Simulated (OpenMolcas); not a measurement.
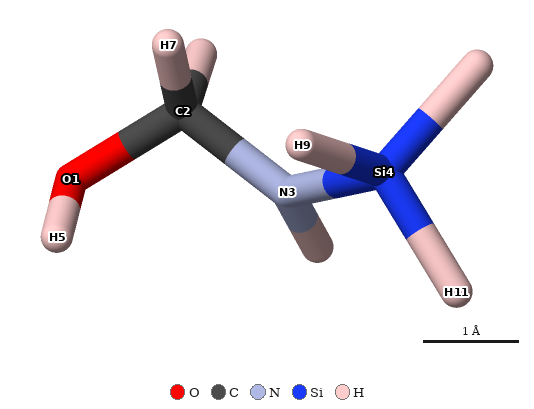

Figure 1. The input geometry (stick view, seen at a tilt; atoms are numbered from 1 in the order of the input). Bond lengths as drawn: C–H 1.09 to 1.10 Å, C–N 1.43 Å, C–O 1.41 Å, H–N 1.01 Å, H–O 0.96 Å, H–Si 1.49 Å and N–Si 1.72 Å.

## CH7NOSi: single-point calculation (part 1 of 2)

- system: CH7NOSi, multiplicity 3
- method: SVWN5/cc-pVDZ, UKS (OpenMolcas 26.06)

The geometry is that of the parent species in another charge or spin state. The geometry comes from this level: PBE0-D4/def2-TZVP.

### The input
```
>>> EXPORT MOLCAS_PRINT=2

&gateway
  baslib=$CurrDir
  basisset
  O.cc-pVDZ....
  O1 -1.208000 1.808500 -0.668400 angstrom
  End of Basis
  basisset
  C.cc-pVDZ....
  C2 -0.009800 1.197800 -0.260600 angstrom
  End of Basis
  basisset
  N.cc-pVDZ....
  N3 0.021500 -0.204300 -0.552200 angstrom
  End of Basis
  basisset
  Si.cc-pVDZ....
  Si4 0.472500 -1.425900 0.571200 angstrom
  End of Basis
  basisset
  H.cc-pVDZ....
  H5 -1.930700 1.291100 -0.299300 angstrom
  H6 0.776900 1.753100 -0.781300 angstrom
  H7 0.150800 1.320600 0.820400 angstrom
  H8 0.033200 -0.410500 -1.539700 angstrom
  H9 -0.212700 -1.140500 1.860100 angstrom
  H10 1.934400 -1.515500 0.858100 angstrom
  H11 0.037100 -2.731600 0.012700 angstrom
  End of Basis

&seward
  gridinput
  Grid=UltraFine
  End of Grid

&scf
  uhf
  spin=3
  ksdft=SVWN5
  thresholds=1e-10 1e-07 1e-07 1e-05
  prorbitals=1 1
```

Machine: 1 thread of AMD EPYC (Zen 3), 192 GiB of memory available, shared host.

Launch command:
```bash
export MOLCAS_MEM=1860
pymolcas run.input > run.log
```

### What the program printed
```
--- Start Module: gateway ---

                                              &GATEWAY

                       available to each process: 1.9 GB of memory, 1 thread

 Basis Set     1 Label: O.CC-PVDZ....
 Basis set is read from library:.
 basistype.tbl is not found

 Basis Set     2 Label: C.CC-PVDZ....
 Basis set is read from library:.
 basistype.tbl is not found

 Basis Set     3 Label: N.CC-PVDZ....
 Basis set is read from library:.
 basistype.tbl is not found

 Basis Set     4 Label: SI.CC-PVDZ....
 Basis set is read from library:.
 basistype.tbl is not found

 Basis Set     5 Label: H.CC-PVDZ....
 Basis set is read from library:.
 basistype.tbl is not found

++    Symmetry information:
      ---------------------

                    Character Table for C1

                             E
                    a        1  x, y, xy, Rz, z, xz, Ry, yz, Rx, I
--

++    Basis set information:
      ----------------------

      Basis set label: O.CC-PVDZ.........

      Electronic valence basis set:
      ------------------
      Associated Effective Charge   8.000000 au
      Associated Actual Charge      8.000000 au
      Nuclear Model: Point charge

      Shell  nPrim  nBasis  Cartesian Spherical Contaminant
         s       9       3        X
         p       4       2        X
         d       1       1                 X

      Basis set label: C.CC-PVDZ.........

      Electronic valence basis set:
      ------------------
      Associated Effective Charge   6.000000 au
      Associated Actual Charge      6.000000 au
      Nuclear Model: Point charge

      Shell  nPrim  nBasis  Cartesian Spherical Contaminant
         s       9       3        X
         p       4       2        X
         d       1       1                 X

      Basis set label: N.CC-PVDZ.........

      Electronic valence basis set:
      ------------------
      Associated Effective Charge   7.000000 au
      Associated Actual Charge      7.000000 au
      Nuclear Model: Point charge

      Shell  nPrim  nBasis  Cartesian Spherical Contaminant
         s       9       3        X
         p       4       2        X
         d       1       1                 X

      Basis set label: SI.CC-PVDZ.........

      Electronic valence basis set:
      ------------------
      Associated Effective Charge  14.000000 au
      Associated Actual Charge     14.000000 au
      Nuclear Model: Point charge

      Shell  nPrim  nBasis  Cartesian Spherical Contaminant
         s      12       4        X
         p       8       3        X
         d       1       1                 X

      Basis set label: H.CC-PVDZ.........

      Electronic valence basis set:
      ------------------
      Associated Effective Charge   1.000000 au
      Associated Actual Charge      1.000000 au
      Nuclear Model: Point charge

      Shell  nPrim  nBasis  Cartesian Spherical Contaminant
         s       4       2        X
         p       1       1        X
--

++    Molecular structure info:
      -------------------------

                    ************************************************
                    **** Cartesian Coordinates / bohr, angstrom ****
                    ************************************************

     Center  Label                x              y              z                     x              y              z
        1      O1              -2.282789       3.417570      -1.263093             -1.208000       1.808500      -0.668400
        2      C2              -0.018519       2.263514      -0.492463             -0.009800       1.197800      -0.260600
        3      N3               0.040629      -0.386071      -1.043507              0.021500      -0.204300      -0.552200
        4      SI4              0.892896      -2.694560       1.079412              0.472500      -1.425900       0.571200
        5      H5              -3.648494       2.439825      -0.565595             -1.930700       1.291100      -0.299300
        6      H6               1.468128       3.312879      -1.476443              0.776900       1.753100      -0.781300
        7      H7               0.284971       2.495572       1.550331              0.150800       1.320600       0.820400
        8      H8               0.062739      -0.775733      -2.909611              0.033200      -0.410500      -1.539700
        9      H9              -0.401945      -2.155233       3.515080             -0.212700      -1.140500       1.860100
       10      H10              3.655486      -2.863880       1.621574              1.934400      -1.515500       0.858100
       11      H11              0.070109      -5.161976       0.024000              0.037100      -2.731600       0.012700

                    ***************************************
                    *    InterNuclear Distances / bohr    *
                    ***************************************

               1 O1            2 C2            3 N3            4 SI4           5 H5            6 H6
    1 O1       0.000000
    2 C2       2.655680        0.000000
    3 N3       4.462530        2.706926        0.000000
    4 SI4      7.275331        5.280527        3.249964        0.000000
    5 H5       1.818691        3.634990        4.671587        7.049269        0.000000
    6 H6       3.758438        2.068696        3.988410        6.553824        5.269885        0.000000
    7 H7       3.919034        2.078212        3.884787        5.246791        4.466811        3.351002
    8 H8       5.079007        3.884100        1.906481        4.503706        5.441275        4.554759
    9 H9       7.577904        5.977686        4.909838        2.810688        6.950291        7.636276
   10 H10      9.112685        6.652641        5.129267        2.820375        9.287687        7.248075
   11 H11      8.988956        7.443956        4.893844        2.806958        8.483102        8.719458

               7 H7            8 H8            9 H9           10 H10          11 H11
    7 H7       0.000000
    8 H8       5.535514        0.000000
    9 H9       5.095299        6.587534        0.000000
   10 H10      6.331602        6.148157        4.533243        0.000000
   11 H11      7.811139        5.276861        4.631520        4.548452        0.000000

                    *******************************************
                    *    InterNuclear Distances / angstrom    *
                    *******************************************

               1 O1            2 C2            3 N3            4 SI4           5 H5            6 H6
    1 O1       0.000000
    2 C2       1.405325        0.000000
    3 N3       2.361469        1.432444        0.000000
    4 SI4      3.849939        2.794335        1.719807        0.000000
    5 H5       0.962410        1.923554        2.472097        3.730312        0.000000
    6 H6       1.988880        1.094707        2.110576        3.468134        2.788703        0.000000
    7 H7       2.073863        1.099742        2.055741        2.776482        2.363734        1.773274
    8 H8       2.687695        2.055377        1.008866        2.383258        2.879399        2.410275
    9 H9       4.010054        3.163255        2.598175        1.487352        3.677936        4.040943
   10 H10      4.822225        3.520426        2.714291        1.492478        4.914832        3.835516
   11 H11      4.756751        3.939172        2.589711        1.485378        4.489064        4.614139

               7 H7            8 H8            9 H9           10 H10          11 H11
    7 H7       0.000000
    8 H8       2.929268        0.000000
    9 H9       2.696316        3.485973        0.000000
   10 H10      3.350539        3.253465        2.398889        0.000000
   11 H11      4.133477        2.792394        2.450895        2.406937        0.000000

                    **************************************
                    *    Valence Bond Angles / degree    *
                    **************************************
                          Atom centers                 Phi
                      2 C2       1 O1       5 H5       107.18
                      1 O1       2 C2       3 N3       112.64
                      1 O1       2 C2       6 H6       104.73
                      1 O1       2 C2       7 H7       111.18
                      3 N3       2 C2       6 H6       112.58
                      3 N3       2 C2       7 H7       107.83
                      6 H6       2 C2       7 H7       107.82
                      2 C2       3 N3       8 H8       113.55
                      9 H9       4 SI4     10 H10      107.23
                      9 H9       4 SI4     11 H11      111.07
                     10 H10      4 SI4     11 H11      107.86

           ***************************************************************
           *              Valence Dihedral Angles / degree               *
           ***************************************************************
                    Atom centers                       Phi1     Phi2     Theta
           5 H5       1 O1       2 C2       6 H6        107.18   104.73   174.46
           5 H5       1 O1       2 C2       7 H7        107.18   111.18   -69.36
           3 N3       2 C2       1 O1       5 H5        112.64   107.18    51.79
           1 O1       2 C2       3 N3       8 H8        112.64   113.55    66.37
           6 H6       2 C2       3 N3       8 H8        112.58   113.55   -51.78
           7 H7       2 C2       3 N3       8 H8        107.83   113.55  -170.59
--

            Nuclear Potential Energy            173.72816035 au

--- Stop Module: gateway /rc=_RC_ALL_IS_WELL_ ---

--- Start Module: seward ---

                                              &SEWARD

                       available to each process: 1.9 GB of memory, 1 thread

               SEWARD will generate:
                  Multipole Moment integrals up to order  2
                  Kinetic Energy integrals
                  Nuclear Attraction integrals (point charge)
                  One-Electron Hamiltonian integrals
                  Velocity integrals
                  Orbital angular momentum around ( -0.1257  -0.0220  -0.1136 )
                  Velocity quadrupole around ( -0.1257  -0.0220  -0.1136 )
                  Two-Electron Repulsion integrals

                   Integrals are discarded if absolute value <: 1.00E-14
                   Integral cutoff threshold is set to       <: 1.00E-16

            Nuclear Potential Energy            173.72816035 au

      Basis set specifications :
      Symmetry species         a
      Basis functions           95

--- Stop Module: seward /rc=_RC_ALL_IS_WELL_ ---
--- Module seward spent 3 seconds ---

--- Start Module: scf ---

                                                &SCF

                       available to each process: 1.9 GB of memory, 1 thread

++    Input section:
      --------------

      Header of the integral files:

      Cartesian coordinates in angstrom:
      -----------------------------------------------------
      No.  Label        X            Y            Z
      -----------------------------------------------------
       1   O1        -1.20800000   1.80850000  -0.66840000
       2   C2        -0.00980000   1.19780000  -0.26060000
       3   N3         0.02150000  -0.20430000  -0.55220000
       4   SI4        0.47250000  -1.42590000   0.57120000
       5   H5        -1.93070000   1.29110000  -0.29930000
       6   H6         0.77690000   1.75310000  -0.78130000
       7   H7         0.15080000   1.32060000   0.82040000
       8   H8         0.03320000  -0.41050000  -1.53970000
       9   H9        -0.21270000  -1.14050000   1.86010000
      10   H10        1.93440000  -1.51550000   0.85810000
      11   H11        0.03710000  -2.73160000   0.01270000
      -----------------------------------------------------
      Nuclear repulsion energy =  173.72816035
--

++    Orbital specifications:
      -----------------------

      Symmetry species               1
                                     a
      Frozen orbitals                0
      Start temperature = 0.500
      End temperature   = 0.010
      Temperature Factor= 0.460
      Deleted orbitals               0
      Total number of orbitals      95
      Number of basis functions     95
--

      Molecular charge                           0.000

      Numerical integration parameters
      --------------------------------
      Radial quadrature type:                         MHL
      Size of radial grid:                            99
      Lebedev angular grid:                           41
      Angular grid pruned with the crowding factor:  1.00E+10
                                 and fading factor:  1.00E+01
      Screening threshold for integral computation:   1.00E-11
      Radial quadrature accuracy:                     1.00E-25
      Maximum batch size:                             128
      AO values are stored on disk
      The same grid will be used for all iterations.

      DFT functional specifications
      -----------------------------
      Using Libxc version: 6.2.2
      Please cite the following reference:
      S. Lehtola, C. Steigemann, M. J.T. Oliveira, and M. A.L. Marques.,  SoftwareX 7, 1–5 (2018) doi:10.1016/j.softx.2017.11.002

      * Slater exchange
        - P. A. M. Dirac.,  Math. Proc. Cambridge Philos. Soc. 26, 376 (1930) doi:10.1017/S0305004100016108
        - F. Bloch.,  Z. Phys. 57, 545 (1929) doi:10.1007/BF01340281
      * Vosko, Wilk & Nusair (VWN5)

++    Optimization specifications:
      ----------------------------

      SCF Algorithm: Conventional USCF
      D(i)-D(i-1) density differences are used
      Number of density matrices in core                 5
      Maximum number of NDDO SCF iterations            400
      Maximum number of HF SCF iterations              400
      Threshold for SCF energy change             1.00E-10
      Threshold for density matrix                1.00E-07
      Threshold for Fock matrix                   1.00E-07
      Threshold for linear dependence             1.00E-09
      Threshold at which DIIS is turned on        1.50E-01
      Maximum depth in the DIIS procedure                5
      Maximum depth in the BFGS Hessian update          30
      Threshold at which QNR/C2DIIS is turned on  7.50E-02
      Threshold for Norm(delta) (QNR/C2DIIS)      1.00E-05
      All orbitals punched on: UHFORB
--

      Input vectors read from INPORB
      Orbital file label: *Guess orbitals

++ Convergence information
                               UHF SVWN5      iterations: Energy and convergence statistics
```

Timing: the OpenMolcas run behind this (11 atoms in its input) needed 77 s of wall time on one thread of AMD EPYC 7R43 (Zen 3). The machine was shared with other jobs, which can slow a run.
